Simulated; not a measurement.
# KF: molecular dynamics

The task is to watch the atoms for 80 steps of 0.5 fs, started with velocities for 1500 K and run with a Langevin thermostat.

Program: an electronic-structure code, Gaussian basis. Level of theory: CAM-B3LYP-D4/def2-SVP. These are calculated values, not measurements.

### Step 1. The system as given

The start, a pair relaxed at PBE0-D4: SMILES `[K+].[F-]`, 2 atoms, charge 0, spin multiplicity 1.

Atoms are counted from 1 here; the program's logs count them from 0.

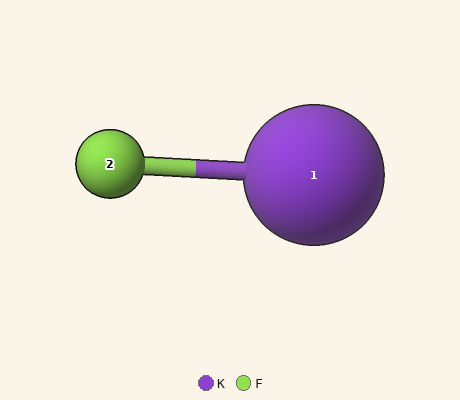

The starting geometry (potassium purple, fluorine green); atoms are numbered from 1 in the order of the file.

Coordinates:

```tsv
atom	x (Å)	y (Å)	z (Å)
K1	0.00000	0.00000	-1.09420
F2	0.00000	0.00000	1.09420
```

### Step 2. Dynamics

Input file md/in.yaml:

```yaml
crystal:
  periodic: [false, false, false]
  atoms:
    - {symbol: K, position_ang: [0.000000, 0.000000, -1.094198]}
    - {symbol: F, position_ang: [-0.000000, -0.000000, 1.094198]}
basis:
  gaussian: {orbitals: def2-SVP}
hamiltonian: {xc: {name: CAM-B3LYP}, dispersion: d4}
md: {n_steps: 80, timestep: 0.5, temperature: 1500, ensemble: nvt_langevin, seed: 826, friction: 0.01, initial_velocities: maxwell_boltzmann}
```

The run is started by

```sh
$ dft run in.yaml --threads 2 --pin off --events-out ev --progress --plain --max-ram 5222MiB
```

The program printed:

```text
Functional definition: CAM-B3LYP
  name "CAM-B3LYP"
  cite "Yanai, Tew & Handy, Chem. Phys. Lett. 393, 51 (2004) doi:10.1016/j.cplett.2004.06.011"
  cite "Iikura, Tsuneda, Yanai & Hirao, J. Chem. Phys. 115, 3540 (2001) doi:10.1063/1.1383587"
  cite "Becke, Phys. Rev. A 38, 3098 (1988) doi:10.1103/PhysRevA.38.3098"
  cite "Lee, Yang & Parr, Phys. Rev. B 37, 785 (1988) doi:10.1103/PhysRevB.37.785"
  cite "Vosko, Wilk & Nusair, Can. J. Phys. 58, 1200 (1980) doi:10.1139/p80-159"
  parameter alpha = 0.19
  parameter beta = 0.46
  parameter omega = 0.33/bohr
  parameter ac = 0.81
  # Exact exchange under (alpha + beta erf(omega r))/r, Becke's under what is left of 1/r.
  exchange = (1 - alpha - beta)*b88_x + beta*b88_x_sr(omega) + alpha*exact_x + beta*exact_x_lr(omega)
  correlation = (1 - ac)*vwn5_c + ac*lyp_c
393 factors; integrals over basis functions are off by at most 4.8e-4 eV
127 factors; integrals over basis functions are off by at most 3.4e-5 eV
mean field evaluation 1: about -19034.1923 eV, gradient 4.8e1 eV
mean field evaluation 2: about -18961.6489 eV, gradient 1.8e2 eV
mean field evaluation 4: about -19038.1527 eV, gradient 6.9e-1 eV
mean field evaluation 8: about -19038.1534 eV, gradient 6.3e-3 eV
mean field -19038.15343761 eV, -699.6392343085 hartree, gradient 5.4e-5 eV, S^2 0.000000; 0 other end points of the search recorded, 0 dependent functions left out
the calculation of the forces begins
reference -19038.15355900 eV, -699.6392387693 hartree; 14, 14 occupied and 24, 24 virtual orbitals, 393 factors
md step     0: t =     0.00 fs  T =   750.0 K  F+E_penalty+E_count = -19038.16486864 eV  E_kin = 0.193890 eV  (23 SCF iters)
these checks for a lower state are left out or cut short: starts, cluster_reference, orbital_swaps, neighbouring_geometries, increment
393 factors; integrals over basis functions are off by at most 4.8e-4 eV
127 factors; integrals over basis functions are off by at most 3.4e-5 eV
mean field evaluation 16: about -19038.1522 eV, gradient 4.4e-2 eV
mean field -19038.15224126 eV, -699.6391903434 hartree, gradient 6.9e-5 eV, S^2 0.000000; 0 other end points of the search recorded, 0 dependent functions left out
the calculation of the forces begins
reference -19038.15236256 eV, -699.6391948009 hartree; 14, 14 occupied and 24, 24 virtual orbitals, 393 factors
md step     1: t =     0.50 fs  T =   557.5 K  F+E_penalty+E_count = -19038.16367068 eV  E_kin = 0.144112 eV  (19 SCF iters, 3 dispersion substeps)
these checks for a lower state are left out or cut short: starts, cluster_reference, orbital_swaps, neighbouring_geometries, increment
393 factors; integrals over basis functions are off by at most 4.8e-4 eV
127 factors; integrals over basis functions are off by at most 3.4e-5 eV
mean field -19038.15123548 eV, -699.6391533813 hartree, gradient 5.4e-5 eV, S^2 0.000000; 0 other end points of the search recorded, 0 dependent functions left out
the calculation of the forces begins
reference -19038.15135670 eV, -699.6391578361 hartree; 14, 14 occupied and 24, 24 virtual orbitals, 393 factors
md step     2: t =     1.00 fs  T =   496.0 K  F+E_penalty+E_count = -19038.16266357 eV  E_kin = 0.128223 eV  (18 SCF iters, 3 dispersion substeps)
[... from here on, the SCF cycles and remarks between the steps are left out ...]
md step     3: t =     1.50 fs  T =   453.1 K  F+E_penalty+E_count = -19038.16176553 eV  E_kin = 0.117131 eV  (19 SCF iters, 3 dispersion substeps)
md step     4: t =     2.00 fs  T =   352.3 K  F+E_penalty+E_count = -19038.16096278 eV  E_kin = 0.091068 eV  (18 SCF iters, 3 dispersion substeps)
md step     5: t =     2.50 fs  T =   415.9 K  F+E_penalty+E_count = -19038.16035094 eV  E_kin = 0.107530 eV  (17 SCF iters, 3 dispersion substeps)
md step     6: t =     3.00 fs  T =   385.1 K  F+E_penalty+E_count = -19038.15987548 eV  E_kin = 0.099569 eV  (18 SCF iters, 3 dispersion substeps)
md step     7: t =     3.50 fs  T =   343.5 K  F+E_penalty+E_count = -19038.15945742 eV  E_kin = 0.088795 eV  (17 SCF iters, 3 dispersion substeps)
md step     8: t =     4.00 fs  T =   312.0 K  F+E_penalty+E_count = -19038.15911819 eV  E_kin = 0.080661 eV  (17 SCF iters, 3 dispersion substeps)
md step     9: t =     4.50 fs  T =   332.7 K  F+E_penalty+E_count = -19038.15878914 eV  E_kin = 0.085998 eV  (17 SCF iters, 3 dispersion substeps)
md step    10: t =     5.00 fs  T =   402.8 K  F+E_penalty+E_count = -19038.15821035 eV  E_kin = 0.104141 eV  (17 SCF iters, 3 dispersion substeps)
md step    11: t =     5.50 fs  T =   329.7 K  F+E_penalty+E_count = -19038.15777397 eV  E_kin = 0.085243 eV  (17 SCF iters, 3 dispersion substeps)
md step    12: t =     6.00 fs  T =   383.5 K  F+E_penalty+E_count = -19038.15785862 eV  E_kin = 0.099134 eV  (16 SCF iters, 3 dispersion substeps)
md step    13: t =     6.50 fs  T =   398.2 K  F+E_penalty+E_count = -19038.15801033 eV  E_kin = 0.102938 eV  (17 SCF iters, 3 dispersion substeps)
md step    14: t =     7.00 fs  T =   426.1 K  F+E_penalty+E_count = -19038.15814723 eV  E_kin = 0.110144 eV  (17 SCF iters, 3 dispersion substeps)
md step    15: t =     7.50 fs  T =   439.3 K  F+E_penalty+E_count = -19038.15830673 eV  E_kin = 0.113564 eV  (17 SCF iters, 3 dispersion substeps)
md step    16: t =     8.00 fs  T =   516.5 K  F+E_penalty+E_count = -19038.15844788 eV  E_kin = 0.133517 eV  (17 SCF iters, 3 dispersion substeps)
md step    17: t =     8.50 fs  T =   515.6 K  F+E_penalty+E_count = -19038.15876164 eV  E_kin = 0.133303 eV  (17 SCF iters, 3 dispersion substeps)
md step    18: t =     9.00 fs  T =   455.2 K  F+E_penalty+E_count = -19038.15912303 eV  E_kin = 0.117673 eV  (17 SCF iters, 3 dispersion substeps)
md step    19: t =     9.50 fs  T =   391.0 K  F+E_penalty+E_count = -19038.15971502 eV  E_kin = 0.101077 eV  (17 SCF iters, 3 dispersion substeps)
md step    20: t =    10.00 fs  T =   287.4 K  F+E_penalty+E_count = -19038.16036733 eV  E_kin = 0.074305 eV  (18 SCF iters, 3 dispersion substeps)
md step    21: t =    10.50 fs  T =   314.0 K  F+E_penalty+E_count = -19038.16084521 eV  E_kin = 0.081164 eV  (17 SCF iters, 3 dispersion substeps)
md step    22: t =    11.00 fs  T =   288.6 K  F+E_penalty+E_count = -19038.16145359 eV  E_kin = 0.074615 eV  (17 SCF iters, 3 dispersion substeps)
md step    23: t =    11.50 fs  T =   252.9 K  F+E_penalty+E_count = -19038.16208976 eV  E_kin = 0.065385 eV  (18 SCF iters, 3 dispersion substeps)
md step    24: t =    12.00 fs  T =   395.5 K  F+E_penalty+E_count = -19038.16272979 eV  E_kin = 0.102254 eV  (18 SCF iters, 3 dispersion substeps)
md step    25: t =    12.50 fs  T =   388.8 K  F+E_penalty+E_count = -19038.16363605 eV  E_kin = 0.100505 eV  (18 SCF iters, 3 dispersion substeps)
md step    26: t =    13.00 fs  T =   361.6 K  F+E_penalty+E_count = -19038.16485645 eV  E_kin = 0.093485 eV  (25 SCF iters, 3 dispersion substeps)
md step    27: t =    13.50 fs  T =   380.2 K  F+E_penalty+E_count = -19038.16641955 eV  E_kin = 0.098282 eV  (18 SCF iters, 3 dispersion substeps)
md step    28: t =    14.00 fs  T =   392.0 K  F+E_penalty+E_count = -19038.16814796 eV  E_kin = 0.101334 eV  (18 SCF iters, 3 dispersion substeps)
md step    29: t =    14.50 fs  T =   392.1 K  F+E_penalty+E_count = -19038.16986658 eV  E_kin = 0.101360 eV  (18 SCF iters, 3 dispersion substeps)
md step    30: t =    15.00 fs  T =   434.6 K  F+E_penalty+E_count = -19038.17163145 eV  E_kin = 0.112346 eV  (19 SCF iters, 3 dispersion substeps)
md step    31: t =    15.50 fs  T =   416.7 K  F+E_penalty+E_count = -19038.17330210 eV  E_kin = 0.107736 eV  (19 SCF iters, 3 dispersion substeps)
md step    32: t =    16.00 fs  T =   405.9 K  F+E_penalty+E_count = -19038.17484500 eV  E_kin = 0.104943 eV  (18 SCF iters, 3 dispersion substeps)
md step    33: t =    16.50 fs  T =   484.5 K  F+E_penalty+E_count = -19038.17637124 eV  E_kin = 0.125247 eV  (18 SCF iters, 3 dispersion substeps)
md step    34: t =    17.00 fs  T =   482.0 K  F+E_penalty+E_count = -19038.17780588 eV  E_kin = 0.124613 eV  (19 SCF iters, 3 dispersion substeps)
md step    35: t =    17.50 fs  T =   475.2 K  F+E_penalty+E_count = -19038.17908116 eV  E_kin = 0.122852 eV  (18 SCF iters, 3 dispersion substeps)
md step    36: t =    18.00 fs  T =   488.7 K  F+E_penalty+E_count = -19038.18014174 eV  E_kin = 0.126331 eV  (21 SCF iters, 3 dispersion substeps)
md step    37: t =    18.50 fs  T =   506.4 K  F+E_penalty+E_count = -19038.18097529 eV  E_kin = 0.130910 eV  (21 SCF iters, 3 dispersion substeps)
md step    38: t =    19.00 fs  T =   608.1 K  F+E_penalty+E_count = -19038.18157598 eV  E_kin = 0.157210 eV  (21 SCF iters, 3 dispersion substeps)
md step    39: t =    19.50 fs  T =   548.8 K  F+E_penalty+E_count = -19038.18184242 eV  E_kin = 0.141864 eV  (23 SCF iters, 3 dispersion substeps)
md step    40: t =    20.00 fs  T =   497.6 K  F+E_penalty+E_count = -19038.18172453 eV  E_kin = 0.128645 eV  (23 SCF iters, 3 dispersion substeps)
md step    41: t =    20.50 fs  T =   452.7 K  F+E_penalty+E_count = -19038.18119236 eV  E_kin = 0.117020 eV  (22 SCF iters, 3 dispersion substeps)
md step    42: t =    21.00 fs  T =   532.0 K  F+E_penalty+E_count = -19038.18016380 eV  E_kin = 0.137523 eV  (22 SCF iters, 3 dispersion substeps)
md step    43: t =    21.50 fs  T =   466.7 K  F+E_penalty+E_count = -19038.17864545 eV  E_kin = 0.120656 eV  (23 SCF iters, 3 dispersion substeps)
md step    44: t =    22.00 fs  T =   384.8 K  F+E_penalty+E_count = -19038.17678438 eV  E_kin = 0.099485 eV  (22 SCF iters, 3 dispersion substeps)
md step    45: t =    22.50 fs  T =   276.1 K  F+E_penalty+E_count = -19038.17475424 eV  E_kin = 0.071388 eV  (21 SCF iters, 3 dispersion substeps)
md step    46: t =    23.00 fs  T =   286.9 K  F+E_penalty+E_count = -19038.17262676 eV  E_kin = 0.074177 eV  (18 SCF iters, 3 dispersion substeps)
md step    47: t =    23.50 fs  T =   262.7 K  F+E_penalty+E_count = -19038.17027512 eV  E_kin = 0.067919 eV  (18 SCF iters, 3 dispersion substeps)
md step    48: t =    24.00 fs  T =   244.5 K  F+E_penalty+E_count = -19038.16790007 eV  E_kin = 0.063210 eV  (18 SCF iters, 3 dispersion substeps)
md step    49: t =    24.50 fs  T =   190.7 K  F+E_penalty+E_count = -19038.16562338 eV  E_kin = 0.049309 eV  (18 SCF iters, 3 dispersion substeps)
md step    50: t =    25.00 fs  T =   230.5 K  F+E_penalty+E_count = -19038.16335727 eV  E_kin = 0.059595 eV  (18 SCF iters, 3 dispersion substeps)
md step    51: t =    25.50 fs  T =   168.4 K  F+E_penalty+E_count = -19038.16144192 eV  E_kin = 0.043528 eV  (18 SCF iters, 3 dispersion substeps)
md step    52: t =    26.00 fs  T =   208.2 K  F+E_penalty+E_count = -19038.15962033 eV  E_kin = 0.053814 eV  (25 SCF iters, 3 dispersion substeps)
md step    53: t =    26.50 fs  T =   181.3 K  F+E_penalty+E_count = -19038.15765790 eV  E_kin = 0.046882 eV  (18 SCF iters, 3 dispersion substeps)
md step    54: t =    27.00 fs  T =   170.8 K  F+E_penalty+E_count = -19038.15597510 eV  E_kin = 0.044154 eV  (18 SCF iters, 3 dispersion substeps)
md step    55: t =    27.50 fs  T =   205.4 K  F+E_penalty+E_count = -19038.15428724 eV  E_kin = 0.053089 eV  (18 SCF iters, 3 dispersion substeps)
md step    56: t =    28.00 fs  T =   226.8 K  F+E_penalty+E_count = -19038.15251348 eV  E_kin = 0.058624 eV  (18 SCF iters, 3 dispersion substeps)
md step    57: t =    28.50 fs  T =   280.5 K  F+E_penalty+E_count = -19038.15088446 eV  E_kin = 0.072519 eV  (18 SCF iters, 3 dispersion substeps)
md step    58: t =    29.00 fs  T =   347.7 K  F+E_penalty+E_count = -19038.14944093 eV  E_kin = 0.089880 eV  (18 SCF iters, 3 dispersion substeps)
md step    59: t =    29.50 fs  T =   423.6 K  F+E_penalty+E_count = -19038.14849758 eV  E_kin = 0.109501 eV  (17 SCF iters, 3 dispersion substeps)
md step    60: t =    30.00 fs  T =   364.9 K  F+E_penalty+E_count = -19038.14817358 eV  E_kin = 0.094337 eV  (17 SCF iters, 3 dispersion substeps)
md step    61: t =    30.50 fs  T =   506.9 K  F+E_penalty+E_count = -19038.14797863 eV  E_kin = 0.131038 eV  (17 SCF iters, 3 dispersion substeps)
md step    62: t =    31.00 fs  T =   523.9 K  F+E_penalty+E_count = -19038.14789113 eV  E_kin = 0.135444 eV  (16 SCF iters, 3 dispersion substeps)
md step    63: t =    31.50 fs  T =   656.1 K  F+E_penalty+E_count = -19038.14871721 eV  E_kin = 0.169618 eV  (17 SCF iters, 3 dispersion substeps)
md step    64: t =    32.00 fs  T =   573.0 K  F+E_penalty+E_count = -19038.15038171 eV  E_kin = 0.148145 eV  (18 SCF iters, 3 dispersion substeps)
md step    65: t =    32.50 fs  T =   611.5 K  F+E_penalty+E_count = -19038.15212977 eV  E_kin = 0.158073 eV  (18 SCF iters, 3 dispersion substeps)
md step    66: t =    33.00 fs  T =   758.9 K  F+E_penalty+E_count = -19038.15402947 eV  E_kin = 0.196202 eV  (18 SCF iters, 3 dispersion substeps)
md step    67: t =    33.50 fs  T =   625.8 K  F+E_penalty+E_count = -19038.15596367 eV  E_kin = 0.161786 eV  (18 SCF iters, 3 dispersion substeps)
md step    68: t =    34.00 fs  T =   552.8 K  F+E_penalty+E_count = -19038.15779897 eV  E_kin = 0.142921 eV  (18 SCF iters, 3 dispersion substeps)
md step    69: t =    34.50 fs  T =   632.9 K  F+E_penalty+E_count = -19038.15978590 eV  E_kin = 0.163621 eV  (20 SCF iters, 3 dispersion substeps)
md step    70: t =    35.00 fs  T =   583.3 K  F+E_penalty+E_count = -19038.16165684 eV  E_kin = 0.150783 eV  (20 SCF iters, 3 dispersion substeps)
md step    71: t =    35.50 fs  T =   580.5 K  F+E_penalty+E_count = -19038.16360547 eV  E_kin = 0.150066 eV  (20 SCF iters, 3 dispersion substeps)
md step    72: t =    36.00 fs  T =   592.9 K  F+E_penalty+E_count = -19038.16597174 eV  E_kin = 0.153275 eV  (21 SCF iters, 3 dispersion substeps)
md step    73: t =    36.50 fs  T =   434.1 K  F+E_penalty+E_count = -19038.16824666 eV  E_kin = 0.112236 eV  (21 SCF iters, 3 dispersion substeps)
md step    74: t =    37.00 fs  T =   517.7 K  F+E_penalty+E_count = -19038.17039144 eV  E_kin = 0.133840 eV  (21 SCF iters, 3 dispersion substeps)
md step    75: t =    37.50 fs  T =   588.0 K  F+E_penalty+E_count = -19038.17270754 eV  E_kin = 0.152008 eV  (21 SCF iters, 3 dispersion substeps)
md step    76: t =    38.00 fs  T =   711.5 K  F+E_penalty+E_count = -19038.17498962 eV  E_kin = 0.183935 eV  (21 SCF iters, 3 dispersion substeps)
md step    77: t =    38.50 fs  T =   681.5 K  F+E_penalty+E_count = -19038.17698407 eV  E_kin = 0.176181 eV  (21 SCF iters, 3 dispersion substeps)
md step    78: t =    39.00 fs  T =   708.3 K  F+E_penalty+E_count = -19038.17856211 eV  E_kin = 0.183116 eV  (21 SCF iters, 3 dispersion substeps)
md step    79: t =    39.50 fs  T =   625.6 K  F+E_penalty+E_count = -19038.17968094 eV  E_kin = 0.161723 eV  (25 SCF iters, 3 dispersion substeps)
these checks for a lower state are left out or cut short: starts, cluster_reference, orbital_swaps, neighbouring_geometries, increment
393 factors; integrals over basis functions are off by at most 4.8e-4 eV
127 factors; integrals over basis functions are off by at most 3.4e-5 eV
mean field -19038.16906911 eV, -699.6398087552 hartree, gradient 6.8e-6 eV, S^2 0.000000; 0 other end points of the search recorded, 0 dependent functions left out
the calculation of the forces begins
reference -19038.16919398 eV, -699.6398133442 hartree; 14, 14 occupied and 24, 24 virtual orbitals, 393 factors
393 factors; integrals over basis functions are off by at most 4.8e-4 eV
127 factors; integrals over basis functions are off by at most 3.4e-5 eV
mean field evaluation 512: about -19037.9834 eV, gradient 7.3e0 eV
mean field -19038.16906911 eV, -699.6398087552 hartree, gradient 6.8e-6 eV, S^2 0.000000; 1 other end points of the search recorded, 0 dependent functions left out
the calculation of the forces begins
reference -19038.16919398 eV, -699.6398133442 hartree; 14, 14 occupied and 24, 24 virtual orbitals, 393 factors
md step    80: t =    40.00 fs  T =   689.0 K  F+E_penalty+E_count = -19038.18055806 eV  E_kin = 0.178108 eV  (25 SCF iters, 3 dispersion substeps)
Total energy: -19038.18068293 eV, -699.6402355554 hartree
Atom 0 at     0.040485    -0.099518    -1.104506 Å, force     0.013053    -0.024123    -0.177499 eV/Å
Atom 1 at    -0.113450     0.184971     0.988788 Å, force    -0.013053     0.024123     0.177499 eV/Å
Dipole moment:     0.116431    -0.215176    -1.583289 e Å
```

Wall time 32 s (2 threads of Arm Neoverse V2, shared host).

### Step 3. The trajectory

One row in 5 steps:

```tsv
time (fs)	T (K)	potential (meV)	potential + kinetic (meV)	K1–F2 (Å)
0.00	750	0.0	0.0	2.188
2.50	416	4.5	-81.8	2.196
5.00	403	6.7	-83.1	2.199
7.50	439	6.6	-73.8	2.199
10.00	287	4.5	-115.1	2.196
12.50	389	1.2	-92.2	2.190
15.00	435	-6.8	-88.3	2.175
17.50	475	-14.2	-85.2	2.155
20.00	498	-16.9	-82.1	2.128
22.50	276	-9.9	-132.4	2.099
25.00	231	1.5	-132.8	2.079
27.50	205	10.6	-130.2	2.068
30.00	365	16.7	-82.9	2.062
32.50	611	12.7	-23.1	2.066
35.00	583	3.2	-39.9	2.077
37.50	588	-7.8	-49.7	2.095
40.00	689	-15.7	-31.5	2.118
```

Energies count from the start.

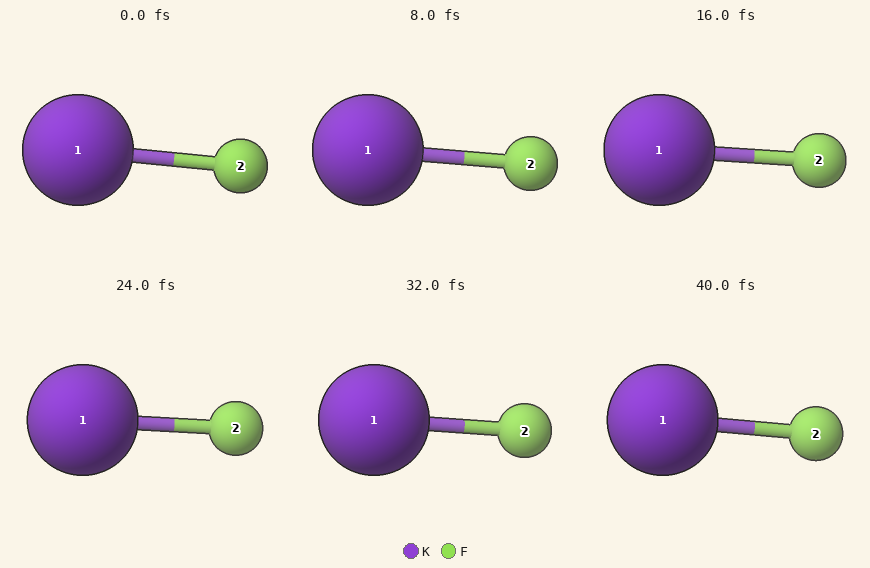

Six frames.

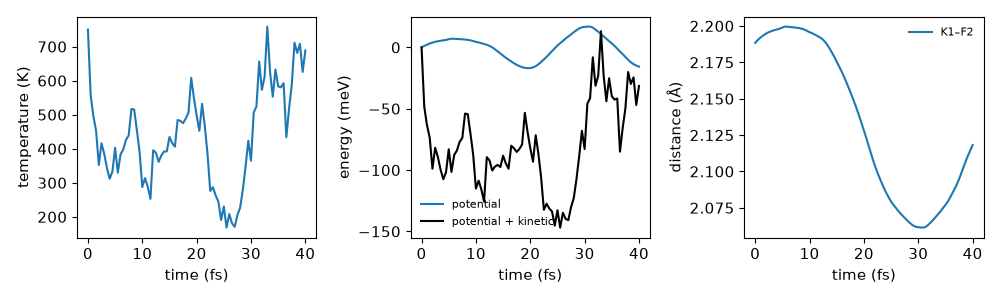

Temperature, energies and the distances followed.

Positions (Å) and forces (eV/Å) at 16.00 fs:

```xyz
2

K     0.025   -0.045   -1.083   -0.024    0.021    0.386
F    -0.108    0.072    1.078    0.024   -0.021   -0.386
```

Positions (Å) and forces (eV/Å) at 40.00 fs:

```xyz
2

K     0.040   -0.100   -1.105    0.013   -0.024   -0.177
F    -0.113    0.185    0.989   -0.013    0.024    0.177
```

### Step 4. Outcome

```
                                                 quantity              value
                                                   length  80 steps, 40.0 fs
                                 temperature at the start              750 K
                            mean temperature, second half              453 K
lowest and highest potential energy, from the first frame     -17 and 17 meV
                    largest change of potential + kinetic          146.9 meV
```

**Reading.** The thermostat trades energy with the molecule, so the sum of potential and kinetic energy isn't conserved: it changes by -31 meV over the run. The mean temperature of the second half is still well below the 1500 K set. So few atoms give no steady temperature: it runs between 168 and 759 K. No bond breaks or forms, judged by distance. Under Langevin the temperature counts 3N degrees of freedom, more than the drawn velocities fill, so it starts at 750 K, not 1500 K.
